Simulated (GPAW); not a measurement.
# How CsSnI3 absorbs and reflects light

Aim: the dielectric function of CsSnI3, and the optical constants that follow from it. The cell comes from an older database entry, whose edges can differ from later determinations, mostly by under a per cent.

Method: DFT, PBE, plane-wave PAW (GPAW data sets), scalar-relativistic, RPA, optical limit, in GPAW 26.7.0.

The database entry behind the starting cell lists a temperature of 500 K, so it need not match the best structure at ambient conditions.

## Step 1: The structure

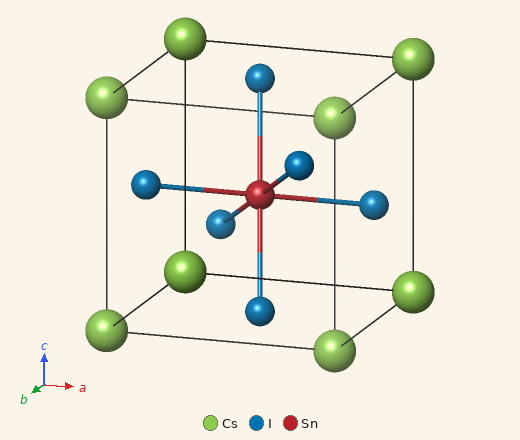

The starting structure, seen from a free direction (caesium green, iodine blue, tin red). Some periodic images of atoms are drawn too.

## Step 2: Ground state

First the ground state: is it a metal or has it a gap?

This step: DFT, PBE, plane-wave PAW (GPAW data sets), scalar-relativistic, ground state (GPAW 26.7.0).

gs.py

```python
from ase import Atoms
from ase.dft.bandgap import bandgap
from gpaw import GPAW, PW, FermiDirac

atoms = Atoms(['Cs', 'I', 'I', 'I', 'Sn'],
              cell=[[6.205700000000, 0.000000000000, 0.000000000000],
                    [0.000000000000, 6.205700000000, 0.000000000000],
                    [0.000000000000, 0.000000000000, 6.205700000000]],
              scaled_positions=[[0.000000000000, 0.000000000000, 0.000000000000],
                                [0.500000000000, 0.500000000000, 0.000000000000],
                                [0.500000000000, 0.000000000000, 0.500000000000],
                                [0.000000000000, 0.500000000000, 0.500000000000],
                                [0.500000000000, 0.500000000000, 0.500000000000]],
              pbc=[True, True, True])
atoms.calc = GPAW(mode=PW(500), xc='PBE', kpts={'size': (4, 4, 4), 'gamma': True},
                  occupations=FermiDirac(0.05), maxiter=150, txt='gs.txt')
print('energy (eV)', atoms.get_potential_energy())
print('Fermi level (eV)', atoms.calc.get_fermi_level())
print('valence electrons', atoms.calc.get_number_of_electrons())
print('gap (eV)', bandgap(atoms.calc, output=None)[0])
print('direct gap (eV)', bandgap(atoms.calc, direct=True, output=None)[0])
atoms.calc.write('gs.gpw')
```

The run is started by

```
OMP_NUM_THREADS=1 python gs.py
```

Numbers of over 12 decimals in the logs are rounded to 6 here.

The program printed:

```text
__  _  _
 | _ |_)|_||  |
 |__||  | ||/\| - 26.7.0

Versions:
  Python: 3.12.14
  ASE:    3.29.0
  Numpy:  2.5.5
  Scipy:  1.18.1
  Libxc:  7.0.0

Input parameters:
  mode=PW(ecut=500.0),
  kpts=MonkhorstPack(size=(4, 4, 4), gamma=True),
  maxiter=150,
  occupations=Occupations(name='fermi-dirac', width=0.05, fixmagmom=False),
  xc=XC(name='PBE')

Diagonalizing LCAO Hamiltonian
Converting LCAO to pw mode
     .--------------.
    /|              |
   / |              |
  /  |              |
 *   |              |
 |   |              |
 | I |     Sn       |
 |   |              |
 |   .---I----------.
 |  /              /
 | /       I      /
 |/              /
 Cs-------------*

Atoms  # Å, Bohr magnetons
|   | symbol |        x |        y |        z |    initial magnetic moments |
| 0 |     Cs | 0.000000 | 0.000000 | 0.000000 | ( 0.0000,  0.0000,  0.0000) |
| 1 |      I | 3.102850 | 3.102850 | 0.000000 | ( 0.0000,  0.0000,  0.0000) |
| 2 |      I | 3.102850 | 0.000000 | 3.102850 | ( 0.0000,  0.0000,  0.0000) |
| 3 |      I | 0.000000 | 3.102850 | 3.102850 | ( 0.0000,  0.0000,  0.0000) |
| 4 |     Sn | 3.102850 | 3.102850 | 3.102850 | ( 0.0000,  0.0000,  0.0000) |

Unit cell  # Å
| periodic |        x |        y |        z |  lengths |    angles |
|      yes | 6.205700 | 0.000000 | 0.000000 | 6.205700 | 90.000000 |
|      yes | 0.000000 | 6.205700 | 0.000000 | 6.205700 | 90.000000 |
|      yes | 0.000000 | 0.000000 | 6.205700 | 6.205700 | 90.000000 |

Number of symmetries: 48
Symmetry operations  # r_c * U_cc + t_c -> r_c
|    | kind |            matrix            |
|  0 |  E   |  1, 0, 0,  0, 1, 0,  0, 0, 1 |
|  1 |  σ   |  1, 0, 0,  0, 1, 0,  0, 0,-1 |
|  2 |  σ   |  1, 0, 0,  0, 0, 1,  0, 1, 0 |
|  3 |  C4  |  1, 0, 0,  0, 0, 1,  0,-1, 0 |
|  4 |  C4  |  1, 0, 0,  0, 0,-1,  0, 1, 0 |
|  5 |  σ   |  1, 0, 0,  0, 0,-1,  0,-1, 0 |
|  6 |  σ   |  1, 0, 0,  0,-1, 0,  0, 0, 1 |
|  7 |  C2  |  1, 0, 0,  0,-1, 0,  0, 0,-1 |
|  8 |  σ   |  0, 1, 0,  1, 0, 0,  0, 0, 1 |
|  9 |  C2  |  0, 1, 0,  1, 0, 0,  0, 0,-1 |
| 10 |  C3  |  0, 1, 0,  0, 0, 1,  1, 0, 0 |
| 11 |  S6  |  0, 1, 0,  0, 0, 1, -1, 0, 0 |
| 12 |  S6  |  0, 1, 0,  0, 0,-1,  1, 0, 0 |
| 13 |  C3  |  0, 1, 0,  0, 0,-1, -1, 0, 0 |
| 14 |  C4  |  0, 1, 0, -1, 0, 0,  0, 0, 1 |
| 15 |  S4  |  0, 1, 0, -1, 0, 0,  0, 0,-1 |
| 16 |  C3  |  0, 0, 1,  1, 0, 0,  0, 1, 0 |
| 17 |  S6  |  0, 0, 1,  1, 0, 0,  0,-1, 0 |
| 18 |  σ   |  0, 0, 1,  0, 1, 0,  1, 0, 0 |
| 19 |  C4  |  0, 0, 1,  0, 1, 0, -1, 0, 0 |
| 20 |  C2  |  0, 0, 1,  0,-1, 0,  1, 0, 0 |
| 21 |  S4  |  0, 0, 1,  0,-1, 0, -1, 0, 0 |
| 22 |  S6  |  0, 0, 1, -1, 0, 0,  0, 1, 0 |
| 23 |  C3  |  0, 0, 1, -1, 0, 0,  0,-1, 0 |
| 24 |  S6  |  0, 0,-1,  1, 0, 0,  0, 1, 0 |
| 25 |  C3  |  0, 0,-1,  1, 0, 0,  0,-1, 0 |
| 26 |  C4  |  0, 0,-1,  0, 1, 0,  1, 0, 0 |
| 27 |  σ   |  0, 0,-1,  0, 1, 0, -1, 0, 0 |
| 28 |  S4  |  0, 0,-1,  0,-1, 0,  1, 0, 0 |
| 29 |  C2  |  0, 0,-1,  0,-1, 0, -1, 0, 0 |
| 30 |  C3  |  0, 0,-1, -1, 0, 0,  0, 1, 0 |
| 31 |  S6  |  0, 0,-1, -1, 0, 0,  0,-1, 0 |
| 32 |  C4  |  0,-1, 0,  1, 0, 0,  0, 0, 1 |
| 33 |  S4  |  0,-1, 0,  1, 0, 0,  0, 0,-1 |
| 34 |  S6  |  0,-1, 0,  0, 0, 1,  1, 0, 0 |
| 35 |  C3  |  0,-1, 0,  0, 0, 1, -1, 0, 0 |
| 36 |  C3  |  0,-1, 0,  0, 0,-1,  1, 0, 0 |
| 37 |  S6  |  0,-1, 0,  0, 0,-1, -1, 0, 0 |
| 38 |  σ   |  0,-1, 0, -1, 0, 0,  0, 0, 1 |
| 39 |  C2  |  0,-1, 0, -1, 0, 0,  0, 0,-1 |
| 40 |  σ   | -1, 0, 0,  0, 1, 0,  0, 0, 1 |
| 41 |  C2  | -1, 0, 0,  0, 1, 0,  0, 0,-1 |
| 42 |  C2  | -1, 0, 0,  0, 0, 1,  0, 1, 0 |
| 43 |  S4  | -1, 0, 0,  0, 0, 1,  0,-1, 0 |
| 44 |  S4  | -1, 0, 0,  0, 0,-1,  0, 1, 0 |
| 45 |  C2  | -1, 0, 0,  0, 0,-1,  0,-1, 0 |
| 46 |  C2  | -1, 0, 0,  0,-1, 0,  0, 0, 1 |
| 47 |  i   | -1, 0, 0,  0,-1, 0,  0, 0,-1 |

BZ-sampling:
  Number of BZ points: 64
  Number of IBZ points: 10

  Monkhorst-Pack size: [4, 4, 4]
  Monkhorst-Pack shift: [0.125, 0.125, 0.125]

K-points  # in reciprocal-cell coordinates
|   |                                coordinates |     weight |
| 0 | (  0.00000000,   0.00000000,   0.00000000) | 0.01562500 |
| 1 | (  0.25000000,   0.00000000,   0.00000000) | 0.09375000 |
| 2 | (  0.25000000,   0.25000000,   0.00000000) | 0.18750000 |
| 3 | (  0.25000000,   0.25000000,   0.25000000) | 0.12500000 |
| 4 | (  0.50000000,   0.00000000,   0.00000000) | 0.04687500 |
| 5 | (  0.50000000,   0.25000000,   0.00000000) | 0.18750000 |
| 6 | (  0.50000000,   0.25000000,   0.25000000) | 0.18750000 |
| 7 | (  0.50000000,   0.50000000,   0.00000000) | 0.04687500 |
| 8 | (  0.50000000,   0.50000000,   0.25000000) | 0.09375000 |
| 9 | (  0.50000000,   0.50000000,   0.50000000) | 0.01562500 |

Plane wave coefficients: 6090
Cutoff: 500.0 eV

Spin-components: 1 (collinear spins)
Bands:           26
Projectors:      26
Spin-degeneracy: 2
Datatype:        complex128

Parallelization:
  kpt:    1
  domain: 1
  band:   1

Density:
  Valence electrons: 44.0
  Components: 1
  Grid points: [35 35 35]
  Charge: 0.0  # |e|

Potential:
  Grid points: [35 35 35]

species:
  Cs:
    name:    Caesium
    id:
    Z:       55.0
    valence: 9
    core:    46
    charge:  0.0  # [|e|]
    compensation charges:
      type: gauss
      rc: 0.33  # [Å]
      lmax: 2
    cutoffs:
      filter: 2.06  # [Å]
      core: 2.51  # [Å]
    projectors
    | kind |    occ | energy [eV] | rcut [Å] |
    |   5s |  2.000 |     -26.706 |    1.164 |
    |   6s |  1.000 |      -2.085 |    1.164 |
    |   5p |  6.000 |     -13.523 |    1.058 |
    |    p |        |      13.688 |    1.058 |
    |    d |        |       0.000 |    1.058 |

    Using partial waves for Cs as LCAO basis

  I:
    name:    Iodine
    id:
    Z:       53.0
    valence: 7
    core:    46
    charge:  0.0  # [|e|]
    compensation charges:
      type: gauss
      rc: 0.37  # [Å]
      lmax: 2
    cutoffs:
      filter: 2.06  # [Å]
      core: 2.90  # [Å]
    projectors
    | kind |    occ | energy [eV] | rcut [Å] |
    |   5s |  2.000 |     -17.382 |    1.164 |
    |   5p |  5.000 |      -7.088 |    1.164 |
    |    s |        |       9.829 |    1.164 |
    |    p |        |      20.123 |    1.164 |
    |    d |        |       0.000 |    1.164 |

    Using partial waves for I as LCAO basis

  Sn:
    name:    Tin
    id:
    Z:       50.0
    valence: 14
    core:    36
    charge:  0.0  # [|e|]
    compensation charges:
      type: gauss
      rc: 0.38  # [Å]
      lmax: 2
    cutoffs:
      filter: 2.23  # [Å]
      core: 2.35  # [Å]
    projectors
    | kind |    occ | energy [eV] | rcut [Å] |
    |   5s |  2.000 |     -10.538 |    1.201 |
    |   5p |  2.000 |      -3.696 |    1.270 |
    |   4d | 10.000 |     -25.845 |    1.185 |
    |    s |        |      16.674 |    1.201 |
    |    p |        |      23.515 |    1.270 |
    |    d |        |       1.367 |    1.185 |

    Using partial waves for Sn as LCAO basis

Reference energy: -960433.156792  # eV

eigensolver:
  PPCG
  Converge bands: occupied
  niter=2

density mixing:
  MSR1-Mixer
  Pratt-step length: 0.05
  Maximum mixing coefficient: 0.75
  Old densities: 10
  SVD Regularization: 0.005
  Good broyden scale: 1.0
  Trust region scale: 1.0
  Backstep threshold: 4.0
  History deletion threshold: 6.0
  Fourier metric: weight=20.0, sigma=0.015

occupation numbers:
  Fermi-Dirac:
    width: 0.0500  # eV

poisson solver:
  ecut: 4000.0  # eV

xc functional:
  name: PBE with 2 nearest neighbor stencil

convergence criteria:
- Maximum [total energy] change in last 3 cyles: 0.0005 eV / valence electron
- Maximum integral of absolute [dens]ity change: 0.0001 electrons / valence electron
- Maximum integral of absolute [eigenst]ate change: 4e-08 eV^2 / valence electron
maximum number of iterations: 150

SCF iterations
|iter     |      energy | eigst |  dens |
|iter:   1||  -14.360065 | -0.35 |       |
|iter:   2||  -14.309153 | -2.29 | -1.37 |
|iter:   3||  -14.063601 | -2.06 | -1.41 |
|iter:   4||  -14.062445 | -3.49 | -1.99 |
|iter:   5||  -14.063467c| -4.37 | -2.37 |
|iter:   6||  -14.063600c| -5.33 | -3.05 |
|iter:   7||  -14.063610c| -6.49 | -3.66 |
|iter:   8||  -14.063610c| -7.45c| -4.26c|

Converged in 8 steps
SCF loop duration: 21.887 s (2.736 s/step)
Energy contributions relative to reference atoms: (reference = -960433.156792)

Energy contributions:
  Kinetic:          25.573772
  Coulomb:         -25.438813
  Zero:             -0.084218
  External:          0.000000
  Xc:              -14.113759
  Entropy:          -0.001185
  Spinorbit:         0.000000
  ----------------------------
  Free energy:     -14.064203
  Extrapolated:    -14.063610

dipole moment: (-65.277215, -65.277215, -65.277215)  # |e|*Ang

Fermi level: 3.604
Eigenvalues  # (at kpt = [0.000, 0.000, 0.000])
| band index |      eig [eV] | occ [0-2] |
|          0 |       -18.820 |     2.000 |
|        ... |               |           |
|         14 |        -1.260 |     2.000 |
|         15 |        -1.260 |     2.000 |
|         16 |         1.132 |     2.000 |
|         17 |         1.132 |     2.000 |
|         18 |         1.132 |     2.000 |
|         19 |         1.289 |     2.000 |
|         20 |         1.289 |     2.000 |
|         21 |         1.289 |     2.000 |
|         22 |         5.662 |     0.000 |
|         23 |         8.179 |     0.000 |
|         24 |         8.179 |     0.000 |
|         25 |         8.179 |     0.000 |

Gap: 0.284 eV
Transition (v -> c):
  (s=0, k=9, n=21, [0.50, 0.50, 0.50]) -> (s=0, k=9, n=22, [0.50, 0.50, 0.50])
No difference between direct/indirect transitions

--- standard output ---
energy (eV) -14.063610
Fermi level (eV) 3.603817
valence electrons 44.0
gap (eV) 0.284015
direct gap (eV) 0.284015
```

Elapsed: 24 s, on 1 thread of Arm Neoverse V2, shared host; peak memory 0.24 GiB.

Numbers from this step:

- energy: -14.06 eV
- Fermi energy: 3.604 eV
- gap on the k-mesh: 0.2840 eV
- direct gap on the mesh: 0.2840 eV
- electrons: 44

There is a gap, 0.28 eV on this mesh (points off the mesh can give less), so no carriers' term is needed.

## Step 3: Bands for the response

At the fixed density, many empty bands are solved on the mesh of the response, since the spectrum sums over them.

This step: DFT, PBE, plane-wave PAW (GPAW data sets), scalar-relativistic, bands at fixed density (GPAW 26.7.0).

nscf.py

```python
from ase.dft.bandgap import bandgap
from gpaw import GPAW, FermiDirac

calc = GPAW('gs.gpw').fixed_density(kpts={'size': (4, 4, 4), 'gamma': True}, nbands=103, convergence={'bands': 97},
                                    occupations=FermiDirac(0.001), txt='nscf.txt')
print('gap (eV)', bandgap(calc, output=None)[0])
print('direct gap (eV)', bandgap(calc, direct=True, output=None)[0])
print('top band over the Fermi level (eV)', min(calc.get_eigenvalues(kpt=k)[96] for k in range(len(calc.get_ibz_k_points()))) - calc.get_fermi_level())
calc.write('full.gpw', mode='all')
```

The run is started by

```
OMP_NUM_THREADS=1 python nscf.py
```

The program printed:

```text
Diagonalizing LCAO Hamiltonian
Converting LCAO to pw mode
convergence criteria:
- Maximum integral of absolute [eigenst]ate change: 4e-08 eV^2 / valence electron
maximum number of iterations: 150

SCF iterations
|iter     |      energy | eigst |  dens |
|iter:   1||             | +3.71 |       |
|iter:   2||             | +2.44 |       |
|iter:   3||             | +1.53 |       |
|iter:   4||             | +0.58 |       |
|iter:   5||             | -0.12 |       |
|iter:   6||             | -0.60 |       |
|iter:   7||             | -1.00 |       |
|iter:   8||             | -1.30 |       |
|iter:   9||             | -1.61 |       |
|iter:  10||             | -1.88 |       |
|iter:  11||             | -2.15 |       |
|iter:  12||             | -2.35 |       |
|iter:  13||             | -2.55 |       |
|iter:  14||             | -2.72 |       |
|iter:  15||             | -2.89 |       |
|iter:  16||             | -3.05 |       |
[...]
|iter:  32||             | -6.08 |       |
|iter:  33||             | -6.28 |       |
|iter:  34||             | -6.44 |       |
|iter:  35||             | -6.66 |       |
|iter:  36||             | -6.83 |       |
|iter:  37||             | -7.02 |       |
|iter:  38||             | -7.18 |       |
|iter:  39||             | -7.26 |       |
|iter:  40||             | -7.43c|       |
SCF steps: 40
  __  _  _
 | _ |_)|_||  |
 |__||  | ||/\| - 26.7.0

Versions:
  Python: 3.12.14
  ASE:    3.29.0
  Numpy:  2.5.5
  Scipy:  1.18.1
  Libxc:  7.0.0

Input parameters:
  mode=PW(ecut=500.0),
  convergence={'bands': 97},
  gpts=array([35, 35, 35]),
  kpts=MonkhorstPack(size=(4, 4, 4), gamma=True),
  maxiter=150,
  nbands=103,
  occupations=Occupations(name='fermi-dirac', width=0.001, fixmagmom=False),
  parallel={},
  xc=XC(name='PBE')

--- standard output ---
gap (eV) 0.284015
direct gap (eV) 0.284015
top band over the Fermi level (eV) 22.638000
```

Run time: 6.4 min. Hardware: 1 thread; peak memory 0.35 GiB.

(Part 1 of 2 ends here.)

[Machine, clock and banner lines and Python warnings are left out of the logs.]

[Logs are printed without paths, hosts, clocks, repeated set-up lines and the standing remarks that a program may print on its own settings, such as how far it seeks lower states.]

[Hosts, paths, dates, database ids (printed as entryN), source tags and the programs' standing remarks are cut or masked in the printed files.]
